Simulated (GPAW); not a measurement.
# Al K ELNES/XANES of AlP (F-43m) from DFT, part 3 of 4

How does the Al K edge of AlP (F-43m) move when the bonds are compressed or stretched?

GPAW 26.7.0; X-ray absorption from dipole matrix elements to empty bands, plane-wave PAW LDA.

So far. Step 4 (Spectrum with FCH, Al atom 2): The hole costs E(hole) − E(ground) = 1558.83 eV, and the lowest empty level of the hole cell on the spectrum's mesh lies at 5.48 eV, which puts the zero at 1564.31 eV. One term is added: -13.88 eV, since the hole is spin-paired here and a spin-polarised one costs that much less in the free atom (computed apart). The photon energy is then 1550.43 eV. The tabulated edge of the element is 1559 eV.

The database entry behind the starting cell differs from later determinations by our own check (0.1 to 0.3 % short, probably kX units), so it need not match the best structure at ambient conditions.

## 8. Spectrum with FCH, Al atom 2

Shorter bonds are expected to push antibonding states and scattering resonances up, and longer ones down; the cell is scaled to test that.

Changed against the first core-hole run: volume scale from 1 to 0.97.

File xas.py:

```python
import numpy as np
from ase import Atoms
from ase.parallel import parprint, paropen
from gpaw import GPAW, PW, FermiDirac, Mixer, MixerDif, setup_paths
from gpaw.test import gen
setup_paths.insert(0, '.')
gen('Al', name='fch1s', xcname='LDA', corehole=(1, 0, 1), write_xml=True)
from gpaw.mpi import world
world.barrier()

atoms = Atoms('P4Al4',
    cell=[[0, -5.39593563, 0],
     [-5.39593563, 0, 0],
     [0, 0, -5.39593563]],
    scaled_positions=[[0.25, 0.25, 0.25],
     [0.75, 0.25, 0.75],
     [0.25, 0.75, 0.75],
     [0.75, 0.75, 0.25],
     [0, 0, 0],
     [0.5, 0, 0.5],
     [0, 0.5, 0.5],
     [0.5, 0.5, 0]],
    pbc=True)
atoms.calc = calc = GPAW(legacy_gpaw=True, mode=PW(430, force_complex_dtype=True), xc='LDA', setups={4: 'fch1s'},
    kpts={'size': (3, 3, 3), 'gamma': True}, occupations=FermiDirac(0.02),
    charge=0, mixer=Mixer(0.1, 5, 50), maxiter=150,
    convergence={'density': 0.0001, 'eigenstates': 1e-6}, txt='scf.txt')
energy = atoms.get_potential_energy() + calc.get_reference_energy()
ef = calc.get_fermi_level()
out = dict(energy=energy, fermi=ef, forces=atoms.get_forces().tolist())
parprint(f'all-electron energy {energy:.4f} eV, Fermi level {ef:.4f} eV')
ev = np.array([[calc.get_eigenvalues(k, s) for k in range(len(calc.get_ibz_k_points()))] for s in range(calc.get_number_of_spins())])
out['homo'], out['lumo'], out['counts'] = ev[ev < ef].max(), ev[ev > ef].min(), sorted(set((ev < ef).sum((0, 2)).tolist()))
out['filled'] = (ev[:, 0] < ef).sum(1).tolist()

from ase.units import Ha
from gpaw.xas import dipole_matrix_elements
nb = int(calc.get_number_of_electrons() / 2) + 96
top, nb = nb, nb + 8 + nb // 12
nscf = calc.fixed_density(kpts={'size': (5, 5, 5), 'gamma': True}, nbands=nb,
    convergence={'bands': top, 'eigenstates': 5e-3}, maxiter=60, txt='nscf.txt')
cell = atoms.cell.array
ops = [cell.T @ U.T @ np.linalg.inv(cell.T) for U in nscf.wfs.kd.symmetry.op_scc]
filled = [16]  # bands filled in the ground state, by spin
E = np.arange(-6, 34, 0.1)
fwhm = np.interp(E, [4, 25], [0.9, 3.5])
Y, X, zero, highest = 0, 0, 1e9, 1e9
for spin in range(nscf.get_number_of_spins()):
    wfs = nscf.wfs
    mine = wfs.bd.get_slice()  # this rank's bands
    A = dipole_matrix_elements(wfs.setups[4])
    eps = np.zeros((wfs.kd.nibzkpts, nb))
    d = np.zeros((3, A.shape[1], wfs.kd.nibzkpts, nb), complex)
    for kpt in wfs.kpt_u:
        if kpt.s == spin and 4 in kpt.P_ani:
            eps[kpt.k, mine] = kpt.eps_n * Ha
            d[:, :, kpt.k, mine] = (kpt.weight * wfs.nspins / 2) ** 0.5 * np.inner(A, kpt.P_ani[4])
    world.sum(eps)
    world.sum(d)
    T = np.einsum('amkn,bmkn->abkn', d, d.conj()).real
    T = sum(np.einsum('ai,ijkn,bj->abkn', R, T, R) for R in ops) / len(ops)
    empty = np.ones_like(eps, bool) & (np.arange(nb) >= filled[spin])
    zero, highest = min(zero, eps[empty].min()), min(highest, eps[:, top - 1].min())
    lines = [(eps, T, empty)] if spin == 0 else lines + [(eps, T, empty)]
for eps, T, empty in lines:
    f = np.einsum('aakn->akn', T).reshape(3, -1)
    x = eps.ravel() - zero
    w = np.interp(x, E, fwhm) / 2.35482
    g = np.exp(-0.5 * ((E[:, None] - x) / w) ** 2) / (w * (2 * np.pi) ** 0.5)
    Y = Y + (f * empty.ravel()) @ g.T
    X = X + (f * ~empty.ravel()) @ g.T
out.update(E=E.round(2).tolist(), xas=Y.tolist(), xes=X.tolist(), zero=zero, valid=highest - zero, nk=len(eps), nb=nb)
for i in range(0, len(E), 10):
    parprint(f'{E[i]:7.2f}', *(f'{v:10.3e}' for v in Y[:, i]))
import json
with paropen('out.json', 'w') as f:
    json.dump(out, f)
```

Run with:

```sh
OMP_NUM_THREADS=1 mpirun -n 4 gpaw python xas.py
```

Numbers of over 12 decimals in the logs are rounded to 6 here.

The log of the run:

```text
Input parameters:
  convergence: {density: 0.0001,
                eigenstates: 1e-06}
  kpts: {gamma: True,
         size: (3, 3, 3)}
  maxiter: 150
  mixer: {backend: pulay,
          beta: 0.1,
          method: separate,
          nmaxold: 5,
          weight: 50}
  mode: {ecut: 430.0,
         force_complex_dtype: True,
         name: pw}
  occupations: {fixmagmom: False,
                name: fermi-dirac,
[...]
*p    :     0.562239
*d    :     0.000000
--------------------------------

Diagonalizing with gridspacing h=0.050

state   all-electron     PAW
-------------------------------
3s:      -0.683483    -0.683641
3p:      -0.437761    -0.437937
*d:                   -0.137096
*f:                   -0.021062
-------------------------------
all-electron energy -61891.1361 eV, Fermi level 4.8267 eV
[...]
32.00  4.547e-06  4.547e-06  4.547e-06
  33.00  4.307e-06  4.307e-06  4.307e-06
[key lines of the parts left out:]
Converged after 17 iterations.
Dipole moment: (0.000000, 0.000000, 0.000000) |e|*Ang
Free energy:    -60.066269
Fermi level: 4.82673
```

Wall time 22 s (4 MPI ranks of Arm Neoverse V1, shared host); peak memory 0.23 GiB; 88 s of CPU time.

```
E (eV)  first run  this run
  -2.0       0.00      0.00
  -1.0       0.00      0.00
   0.0       0.17      0.17
   1.0       1.00      0.97
   2.0       1.31      1.25
   3.0       2.24      2.11
   4.0       1.55      1.58
   5.0       0.79      0.79
   6.0       0.77      0.79
   7.0       0.90      0.82
   8.0       0.84      0.90
   9.0       0.87      0.83
  10.0       0.96      0.96
  11.0       0.98      0.97
  12.0       1.04      1.02
  13.0       1.04      1.07
  14.0       0.92      0.99
  15.0       0.86      0.90
  16.0       0.86      0.89
  17.0       0.86      0.87
  18.0       0.87      0.88
  19.0       0.83      0.86
  20.0       0.76      0.79
  21.0       0.72      0.74
  22.0       0.68      0.69
  23.0       0.66      0.66
  24.0       0.68      0.66
  25.0       0.72      0.71
  26.0       0.74      0.75
  27.0       0.74      0.75
  28.0       0.73      0.74
  29.0       0.71      0.73
```

Against the first run the r.m.s. difference is 4 %. The highest intensity below 16 eV goes from 3.2 eV (2.28) to 3.3 eV (2.20).

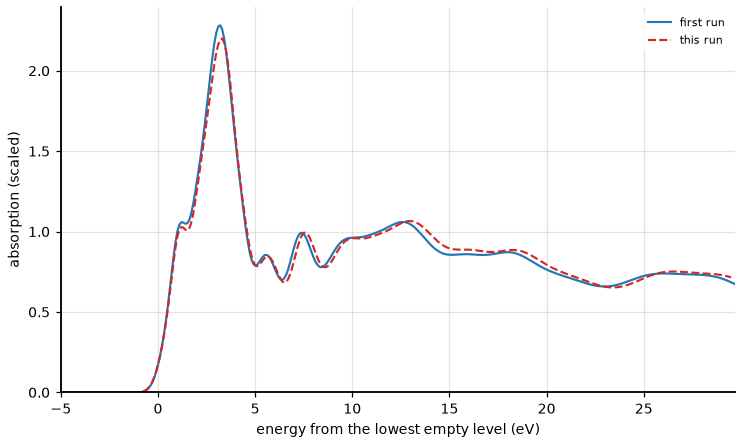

The effect of the change (volume scale from 1 to 0.97).

The photon energy of the zero moves by -0.07 eV.

## 9. Supercell without a hole, the energy reference

The cell changes for the next run, so it gets a reference energy of its own.

The cell differs from the one that the last finished run ended in (a 5.396 → 5.505 Å, b 5.396 → 5.505 Å, c 5.396 → 5.505 Å).

File scf.py:

```python
import numpy as np
from ase import Atoms
from ase.parallel import parprint, paropen
from gpaw import GPAW, PW, FermiDirac, Mixer, MixerDif, setup_paths
from gpaw.test import gen
setup_paths.insert(0, '.')
gen('Al', name='nch1s', xcname='LDA', corehole=(1, 0, 0), write_xml=True)
from gpaw.mpi import world
world.barrier()

atoms = Atoms('P4Al4',
    cell=[[0, -5.50497381, 0],
     [-5.50497381, 0, 0],
     [0, 0, -5.50497381]],
    scaled_positions=[[0.25, 0.25, 0.25],
     [0.75, 0.25, 0.75],
     [0.25, 0.75, 0.75],
     [0.75, 0.75, 0.25],
     [0, 0, 0],
     [0.5, 0, 0.5],
     [0, 0.5, 0.5],
     [0.5, 0.5, 0]],
    pbc=True)
atoms.calc = calc = GPAW(legacy_gpaw=True, mode=PW(430, force_complex_dtype=True), xc='LDA', setups={4: 'nch1s'},
    kpts={'size': (3, 3, 3), 'gamma': True}, occupations=FermiDirac(0.02),
    charge=0, mixer=Mixer(0.1, 5, 50), maxiter=150,
    convergence={'density': 0.0001, 'eigenstates': 1e-6}, txt='scf.txt')
energy = atoms.get_potential_energy() + calc.get_reference_energy()
ef = calc.get_fermi_level()
out = dict(energy=energy, fermi=ef, forces=atoms.get_forces().tolist())
parprint(f'all-electron energy {energy:.4f} eV, Fermi level {ef:.4f} eV')
ev = np.array([[calc.get_eigenvalues(k, s) for k in range(len(calc.get_ibz_k_points()))] for s in range(calc.get_number_of_spins())])
out['homo'], out['lumo'], out['counts'] = ev[ev < ef].max(), ev[ev > ef].min(), sorted(set((ev < ef).sum((0, 2)).tolist()))
out['filled'] = (ev[:, 0] < ef).sum(1).tolist()
import json
with paropen('out.json', 'w') as f:
    json.dump(out, f)
```

Run with:

```sh
OMP_NUM_THREADS=1 mpirun -n 4 gpaw python scf.py
```

The log of the run:

```text
Input parameters:
  convergence: {density: 0.0001,
                eigenstates: 1e-06}
  kpts: {gamma: True,
         size: (3, 3, 3)}
  maxiter: 150
  mixer: {backend: pulay,
          beta: 0.1,
          method: separate,
          nmaxold: 5,
          weight: 50}
  mode: {ecut: 430.0,
         force_complex_dtype: True,
         name: pw}
  occupations: {fixmagmom: False,
                name: fermi-dirac,
[...]
--------------------------------
3s(2) :    -0.287726     1.053448
*s    :     0.712274
3p(1) :    -0.102289     0.999482
*p    :     0.897711
*d    :     0.000000
--------------------------------

Diagonalizing with gridspacing h=0.050

state   all-electron     PAW
-------------------------------
3s:      -0.287726    -0.287811
3p:      -0.102289    -0.102345
*d:                    0.027274
*f:                    0.064816
-------------------------------
all-electron energy -63449.5664 eV, Fermi level 4.3479 eV
[key lines of the parts left out:]
Converged after 12 iterations.
Dipole moment: (-0.000000, -0.000000, -0.000000) |e|*Ang
Free energy:    -45.457895
Fermi level: 4.34789
```

Wall time 4.6 s (4 MPI ranks); peak memory 0.2 GiB.

Reference energy: -63449.566 eV with the cores included.

## 10. Spectrum with FCH, Al atom 2

Shorter bonds are expected to push antibonding states and scattering resonances up, and longer ones down; the cell is scaled to test that.

Changed against the first core-hole run: volume scale from 1 to 1.03.

xas.py: that of step 8 with these lines changed.

```diff
@@ -11,5 +11,5 @@
 atoms = Atoms('P4Al4',
-    cell=[[0, -5.39593563, 0],
-     [-5.39593563, 0, 0],
-     [0, 0, -5.39593563]],
+    cell=[[0, -5.50497381, 0],
+     [-5.50497381, 0, 0],
+     [0, 0, -5.50497381]],
     scaled_positions=[[0.25, 0.25, 0.25],
@@ -37,3 +37,3 @@
 from gpaw.xas import dipole_matrix_elements
-nb = int(calc.get_number_of_electrons() / 2) + 96
+nb = int(calc.get_number_of_electrons() / 2) + 102
 top, nb = nb, nb + 8 + nb // 12
```

Run with:

```sh
OMP_NUM_THREADS=1 mpirun -n 4 gpaw python xas.py
```

The log of the run:

```text
Input parameters:
  convergence: {density: 0.0001,
                eigenstates: 1e-06}
  kpts: {gamma: True,
         size: (3, 3, 3)}
  maxiter: 150
  mixer: {backend: pulay,
          beta: 0.1,
          method: separate,
          nmaxold: 5,
          weight: 50}
  mode: {ecut: 430.0,
         force_complex_dtype: True,
         name: pw}
  occupations: {fixmagmom: False,
                name: fermi-dirac,
[...]
*p    :     0.562239
*d    :     0.000000
--------------------------------

Diagonalizing with gridspacing h=0.050

state   all-electron     PAW
-------------------------------
3s:      -0.683483    -0.683641
3p:      -0.437761    -0.437937
*d:                   -0.137096
*f:                   -0.021062
-------------------------------
all-electron energy -61890.3939 eV, Fermi level 4.2992 eV
[...]
32.00  4.380e-06  4.380e-06  4.380e-06
  33.00  4.312e-06  4.312e-06  4.312e-06
[key lines of the parts left out:]
Converged after 15 iterations.
Dipole moment: (-0.000000, -0.000000, -0.000000) |e|*Ang
Free energy:    -59.324104
Fermi level: 4.29921
```

Elapsed: 23 s, on 4 MPI ranks; peak memory 0.23 GiB.

```
E (eV)  first run  this run
  -2.0       0.00      0.00
  -1.0       0.00      0.00
   0.0       0.17      0.16
   1.0       1.00      1.02
   2.0       1.31      1.35
   3.0       2.24      2.35
   4.0       1.55      1.55
   5.0       0.79      0.80
   6.0       0.77      0.77
   7.0       0.90      0.95
   8.0       0.84      0.80
   9.0       0.87      0.89
  10.0       0.96      0.97
  11.0       0.98      1.00
  12.0       1.04      1.05
  13.0       1.04      1.00
  14.0       0.92      0.86
  15.0       0.86      0.83
  16.0       0.86      0.84
  17.0       0.86      0.85
  18.0       0.87      0.86
  19.0       0.83      0.80
  20.0       0.76      0.74
  21.0       0.72      0.71
  22.0       0.68      0.67
  23.0       0.66      0.67
  24.0       0.68      0.70
  25.0       0.72      0.73
  26.0       0.74      0.73
  27.0       0.74      0.73
  28.0       0.73      0.72
  29.0       0.71      0.68
```

The scaled spectrum changes by 3 % r.m.s. The highest intensity below 16 eV goes from 3.2 eV (2.28) to 3.1 eV (2.37).

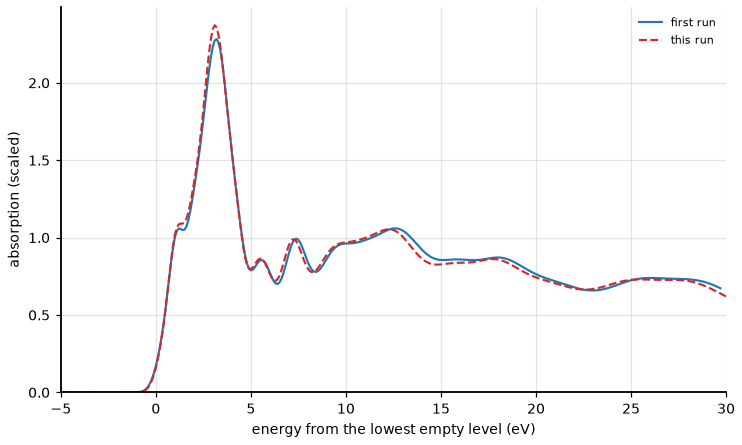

The effect of the change (volume scale from 1 to 1.03).

The photon energy of the zero moves by +0.05 eV.

## 11. Supercell without a hole, the energy reference

The cell changes for the next run, so it gets a reference energy of its own.

The cell differs from the one that the last finished run ended in (a 5.505 → 5.558 Å, b 5.505 → 5.558 Å, c 5.505 → 5.558 Å).

scf.py: that of step 9 with these lines changed.

```diff
@@ -11,5 +11,5 @@
 atoms = Atoms('P4Al4',
-    cell=[[0, -5.50497381, 0],
-     [-5.50497381, 0, 0],
-     [0, 0, -5.50497381]],
+    cell=[[0, -5.5579095, 0],
+     [-5.5579095, 0, 0],
+     [0, 0, -5.5579095]],
     scaled_positions=[[0.25, 0.25, 0.25],
```

Run with:

```sh
OMP_NUM_THREADS=1 mpirun -n 4 gpaw python scf.py
```

The log of the run:

```text
Input parameters:
  convergence: {density: 0.0001,
                eigenstates: 1e-06}
  kpts: {gamma: True,
         size: (3, 3, 3)}
  maxiter: 150
  mixer: {backend: pulay,
          beta: 0.1,
          method: separate,
          nmaxold: 5,
          weight: 50}
  mode: {ecut: 430.0,
         force_complex_dtype: True,
         name: pw}
  occupations: {fixmagmom: False,
                name: fermi-dirac,
[...]
--------------------------------
3s(2) :    -0.287726     1.053448
*s    :     0.712274
3p(1) :    -0.102289     0.999482
*p    :     0.897711
*d    :     0.000000
--------------------------------

Diagonalizing with gridspacing h=0.050

state   all-electron     PAW
-------------------------------
3s:      -0.287726    -0.287811
3p:      -0.102289    -0.102345
*d:                    0.027274
*f:                    0.064816
-------------------------------
all-electron energy -63449.4409 eV, Fermi level 4.1190 eV
[key lines of the parts left out:]
Converged after 12 iterations.
Dipole moment: (0.000000, 0.000000, 0.000000) |e|*Ang
Free energy:    -45.332445
Fermi level: 4.11903
```

Run time: 4.6 s. Hardware: 4 MPI ranks; peak memory 0.2 GiB.

Reference energy: -63449.441 eV with the cores included.

[end of part 3 of 4]

[Banner, clock and machine lines of the logs are left out without a mark of their own.]

[Logs are printed without paths, hosts, clocks, repeated set-up lines and the standing remarks that a program may print on its own settings, such as how far it seeks lower states.]

[Hosts, paths, dates, database ids (printed as entryN), source tags and the programs' standing remarks are cut or masked in the printed files.]

[Lists of maxima count a maximum above −3 eV only where it reaches 4 % of the highest in the window and stands out from its surroundings by 2 % of it (1.5 % where it reaches 55 %); shoulders and weaker maxima are passed over, and of the rest the first, up to two pre-edge ones and the few strongest are named.]
